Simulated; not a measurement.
**C₂H₇Si (doublet): geometry optimisation**

Where does this start of C₂H₇Si (doublet) end when it is relaxed?

Program: an electronic-structure code, Gaussian basis. Level of theory: UKS PBE0/def2-SVP. These are calculated values, not measurements.

**1. The system as given**

10 atoms, charge 0, spin multiplicity 2.

Atoms are counted from 1 here; the program's logs count them from 0.

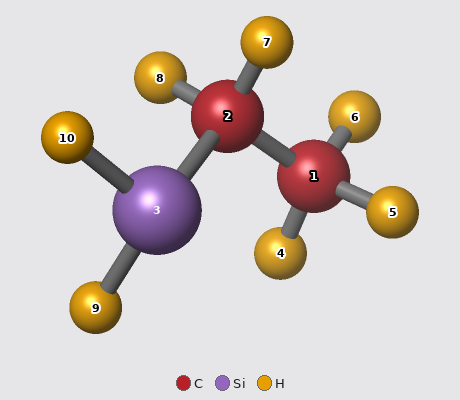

The starting geometry (carbon red, silicon purple, hydrogen amber); atoms are numbered from 1 in the order of the file.

As a file:

```xyz
10

C    -1.4330   -0.3702   -0.1252
C    -0.2048   -0.5858    0.6457
Si    1.3225    0.1493   -0.0990
H    -1.4187   -0.7463   -1.1673
H    -1.6899    0.7627   -0.2233
H    -2.3061   -0.7918    0.3713
H    -0.2885   -0.1734    1.6555
H    -0.0595   -1.6488    0.7872
H     1.5646   -0.4054   -1.4189
H     2.5118   -0.1979    0.7792
```

The start is a generated structure. Sticks and bond lists go by distance. 

**2. The run**

The input, in.yaml:

```yaml
crystal:
  periodic: [false, false, false]
  atoms:
    - {symbol: C, position_ang: [-1.433000, -0.370200, -0.125200]}
    - {symbol: C, position_ang: [-0.204800, -0.585800, 0.645700]}
    - {symbol: Si, position_ang: [1.322500, 0.149300, -0.099000]}
    - {symbol: H, position_ang: [-1.418700, -0.746300, -1.167300]}
    - {symbol: H, position_ang: [-1.689900, 0.762700, -0.223300]}
    - {symbol: H, position_ang: [-2.306100, -0.791800, 0.371300]}
    - {symbol: H, position_ang: [-0.288500, -0.173400, 1.655500]}
    - {symbol: H, position_ang: [-0.059500, -1.648800, 0.787200]}
    - {symbol: H, position_ang: [1.564600, -0.405400, -1.418900]}
    - {symbol: H, position_ang: [2.511800, -0.197900, 0.779200]}
basis:
  gaussian: {orbitals: def2-SVP}
magnetization: {spin_polarized: true, initial_magnetization: 1}
hamiltonian: {xc: pbe0}
relax: {f_tol: 0.01, max_steps: 150}
```

Launch:

```sh
> dft run in.yaml --threads 1 --pin off --events-out ev --progress --plain --max-ram 24576MiB --backend cuda --devices 0, --max-vram 18GiB
```

The log of the run:

```text
Functional definition: PBE0
  name "PBE0"
  cite "Adamo & Barone, J. Chem. Phys. 110, 6158 (1999) doi:10.1063/1.478522"
  cite "Perdew, Burke & Ernzerhof, Phys. Rev. Lett. 77, 3865 (1996) doi:10.1103/PhysRevLett.77.3865"
  parent pbe
  parameter a = 0.25
  parameter kappa = 0.804
  parameter beta = 0.06672455060314922
  exchange = (1 - a)*pbe_x(kappa = kappa, mu = beta*pi^2/3) + a*exact_x
  correlation = pbe_c(beta = beta)
887 factors; integrals over basis functions are off by at most 4.7e-4 eV
mean field evaluation 1: about -10048.4473 eV, gradient 3.3e1 eV
mean field evaluation 2: about -10044.9417 eV, gradient 4.1e1 eV
mean field evaluation 4: about -10054.1354 eV, gradient 7.7e-1 eV
mean field evaluation 8: about -10054.1463 eV, gradient 1.2e-2 eV
mean field evaluation 16: about -10054.1463 eV, gradient 2.4e-5 eV
mean field -10054.14630059 eV, -369.4830616014 hartree, gradient 2.4e-5 eV, S^2 0.751964; 0 other end points of the search recorded, 0 dependent functions left out
the calculation of the forces begins
reference -10054.14632647 eV, -369.4830625525 hartree; 17, 16 occupied and 64, 65 virtual orbitals, 887 factors
relax step   1: F+E_penalty+E_count = -10054.14630059 eV  Δ(F+E_penalty+E_count) = +0.000e0 eV  max|allowed force component| = 2.450e0 eV/Å  Δτ_max = 0.0000 Å  (26 SCF iters, accepted)
these checks for a lower state are left out or cut short: starts, cluster_reference, orbital_swaps, neighbouring_geometries, increment
887 factors; integrals over basis functions are off by at most 5.5e-4 eV
mean field -10054.32608921 eV, -369.4896687114 hartree, gradient 5.3e-5 eV, S^2 0.752236; 0 other end points of the search recorded, 0 dependent functions left out
the calculation of the forces begins
reference -10054.32611552 eV, -369.4896696782 hartree; 17, 16 occupied and 64, 65 virtual orbitals, 887 factors
relax step   2: F+E_penalty+E_count = -10054.32608921 eV  Δ(F+E_penalty+E_count) = -1.798e-1 eV  max|allowed force component| = 8.314e-1 eV/Å  Δτ_max = 0.0688 Å  (26 SCF iters, accepted)
these checks for a lower state are left out or cut short: starts, cluster_reference, orbital_swaps, neighbouring_geometries, increment
887 factors; integrals over basis functions are off by at most 5.6e-4 eV
mean field -10054.34937854 eV, -369.4905245784 hartree, gradient 3.8e-5 eV, S^2 0.752132; 0 other end points of the search recorded, 0 dependent functions left out
the calculation of the forces begins
reference -10054.34940491 eV, -369.4905255477 hartree; 17, 16 occupied and 64, 65 virtual orbitals, 887 factors
relax step   3: F+E_penalty+E_count = -10054.34937854 eV  Δ(F+E_penalty+E_count) = -2.329e-2 eV  max|allowed force component| = 1.330e-1 eV/Å  Δτ_max = 0.0237 Å  (25 SCF iters, accepted)
these checks for a lower state are left out or cut short: starts, cluster_reference, orbital_swaps, neighbouring_geometries, increment
887 factors; integrals over basis functions are off by at most 5.7e-4 eV
mean field evaluation 32: about -10054.3504 eV, gradient 2.2e-5 eV
mean field -10054.35039545 eV, -369.4905619492 hartree, gradient 2.2e-5 eV, S^2 0.752135; 0 other end points of the search recorded, 0 dependent functions left out
the calculation of the forces begins
reference -10054.35042183 eV, -369.4905629189 hartree; 17, 16 occupied and 64, 65 virtual orbitals, 887 factors
relax step   4: F+E_penalty+E_count = -10054.35039545 eV  Δ(F+E_penalty+E_count) = -1.017e-3 eV  max|allowed force component| = 3.223e-2 eV/Å  Δτ_max = 0.0070 Å  (24 SCF iters, accepted)
these checks for a lower state are left out or cut short: starts, cluster_reference, orbital_swaps, neighbouring_geometries, increment
887 factors; integrals over basis functions are off by at most 5.7e-4 eV
mean field -10054.35046903 eV, -369.4905646533 hartree, gradient 6.1e-5 eV, S^2 0.752134; 0 other end points of the search recorded, 0 dependent functions left out
the calculation of the forces begins
reference -10054.35049542 eV, -369.4905656230 hartree; 17, 16 occupied and 64, 65 virtual orbitals, 887 factors
relax step   5: F+E_penalty+E_count = -10054.35046903 eV  Δ(F+E_penalty+E_count) = -7.358e-5 eV  max|allowed force component| = 4.697e-3 eV/Å  Δτ_max = 0.0032 Å  (20 SCF iters, accepted)
887 factors; integrals over basis functions are off by at most 5.7e-4 eV
mean field -10054.35046903 eV, -369.4905646533 hartree, gradient 6.1e-5 eV, S^2 0.752134; 1 other end points of the search recorded, 0 dependent functions left out
the calculation of the forces begins
reference -10054.35049542 eV, -369.4905656230 hartree; 17, 16 occupied and 64, 65 virtual orbitals, 887 factors
Total energy: -10054.35049542 eV, -369.4905656230 hartree
Atom 0 at    -1.486894    -0.332107    -0.131414 Å, force     0.000925     0.001694     0.000648 eV/Å
Atom 1 at    -0.215478    -0.587008     0.672294 Å, force     0.003803     0.003386     0.001451 eV/Å
Atom 2 at     1.367604     0.122560    -0.086663 Å, force    -0.001282     0.000185     0.003531 eV/Å
Atom 3 at    -1.414343    -0.747380    -1.149222 Å, force     0.000078     0.000967    -0.000499 eV/Å
Atom 4 at    -1.693861     0.745042    -0.232774 Å, force     0.000136    -0.004697    -0.000816 eV/Å
Atom 5 at    -2.365443    -0.792474     0.347640 Å, force    -0.001242     0.001282    -0.000787 eV/Å
Atom 6 at    -0.309183    -0.178394     1.693167 Å, force    -0.000875    -0.000787    -0.002364 eV/Å
Atom 7 at    -0.048556    -1.672861     0.799854 Å, force    -0.000336    -0.001373    -0.000812 eV/Å
Atom 8 at     1.600288    -0.395739    -1.474890 Å, force    -0.002793    -0.000730     0.001865 eV/Å
Atom 9 at     2.564266    -0.169239     0.767209 Å, force     0.001584     0.000072    -0.002216 eV/Å
Dipole moment:    -0.163500    -0.069702     0.077263 e Å
```

It took 23 s on 1 × NVIDIA H100 80GB HBM3 with 1 thread of AMD EPYC 7R13 (Zen 3), shared host; peak host memory 4.6 GiB.

Relaxation path:

```
step  energy from step 1 (eV)  largest force component (eV/Å)
   1                   0.0000                          2.4498
   2                  -0.1798                          0.8314
   3                  -0.2031                          0.1330
   4                  -0.2041                          0.0322
   5                  -0.2042                          0.0047
```

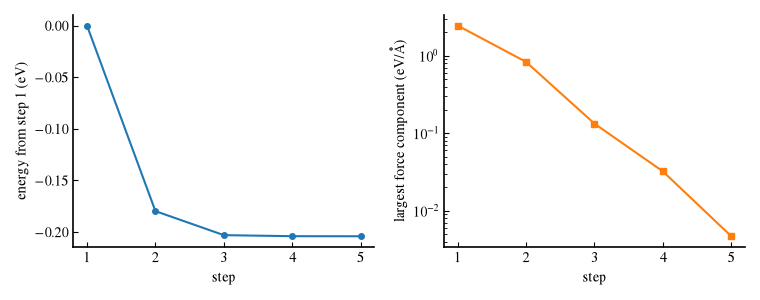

Energy and force, step by step.

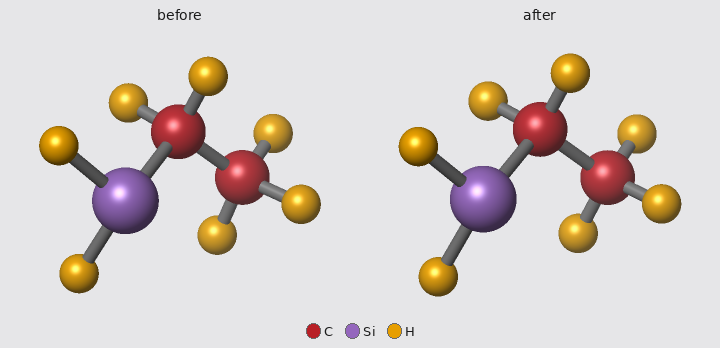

The geometry before (left) and after (right).

Distances of close pairs at the start and the end, largest changes first:

```
   bond  before (Å)  after (Å)  change (Å)
  C1–H5       1.166      1.102      -0.064
  C1–C2       1.466      1.526      +0.060
 Si3–H9       1.452      1.500      +0.048
 C2–Si3       1.851      1.894      +0.042
  C2–H8       1.082      1.106      +0.024
Si3–H10       1.519      1.499      -0.020
  C1–H6       1.089      1.101      +0.012
  C2–H7       1.094      1.104      +0.010
```

Mulliken charges at the end point, from the report:

```
atom  value (e)
  C1      -0.08
  C2      -0.34
 Si3       0.23
  H4       0.05
  H5       0.05
  H6       0.05
  H7       0.08
  H8       0.08
  H9      -0.06
 H10      -0.06
```

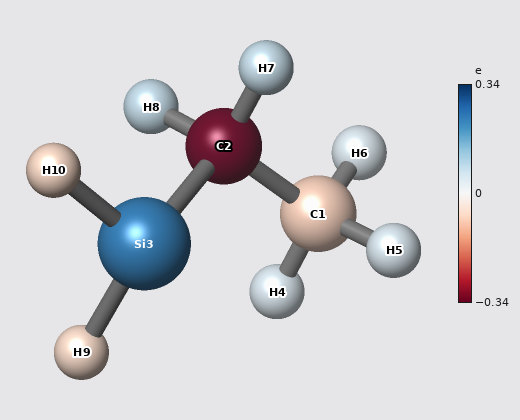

Mulliken charges at the end point, from the report, as colours on the atoms.

At the end: Bond lengths: C1–C2 1.526 Å, C1–H4 1.102 Å, C1–H5 1.102 Å, C1–H6 1.101 Å, C2–Si3 1.894 Å, C2–H7 1.104 Å, C2–H8 1.106 Å, Si3–H9 1.500 Å, Si3–H10 1.499 Å. Angles: C2–C1–H4 111.6°, C2–C1–H5 111.6°, C2–C1–H6 111.5°, H4–C1–H5 107.2°, H4–C1–H6 107.3°, H5–C1–H6 107.4°, C1–C2–Si3 115.0°, C1–C2–H7 110.8°, C1–C2–H8 110.5°, Si3–C2–H7 107.6°, Si3–C2–H8 106.7°, H7–C2–H8 105.6°, C2–Si3–H9 111.8°, C2–Si3–H10 111.5°, H9–Si3–H10 109.6°.

**3. Summary of results**

```
                  quantity           value
                     steps               5
             energy gained        0.204 eV
shift from the start (rms)         0.049 Å
              total energy  -10054.3505 eV
             dipole moment          0.93 D
                      ⟨S²⟩           0.752
```

What this shows: The bonds of the start are those of the end. C1–H5 went from 1.166 to 1.102 Å. No vibrations were run, so this is a stationary point, not a proven minimum, and this spin need not be the ground state's.
